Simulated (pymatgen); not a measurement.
# CaZnF₄: X-ray powder diffraction

CaZnF₄ is tetragonal, space group I4₁/a (No. 88). The X-ray powder pattern was calculated from the crystal structure from 1° to 30° for X-rays of 0.7749 Å (kinematic theory, neutral, spherical atoms, the atoms at rest). Lines under 2 % of the strongest are left out.

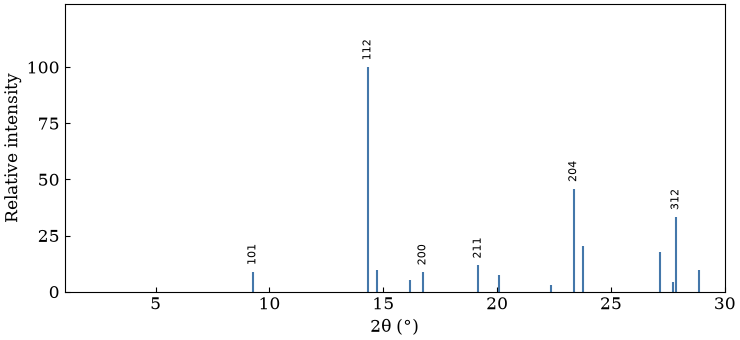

**Which spacing of lattice planes gives the strongest line?** d = λ / (2 sin θ) = 0.7749 / (2 × sin 7.165°) = 3.106 Å; the planes are (112).

**Where would the line at 27.86° stand with Cr Kα radiation (2.291 Å)?** The spacing stays at 1.610 Å, so sin θ = 2.291 / (2 × 1.610) = 0.7115 and 2θ = 90.7°.

**(220) stands at 23.76° and (004) at 16.18°. What are a and c of this tetragonal cell?** (220) gives a = d√(h² + k²) = 1.882 × 2.828 = 5.32 Å; (004) gives c = 4d = 4 × 2.753 = 11.01 Å.

Measured cost: 1.4 s on 1 thread of Arm Neoverse V2, shared host (pymatgen, X-ray powder pattern, CaZnF4).
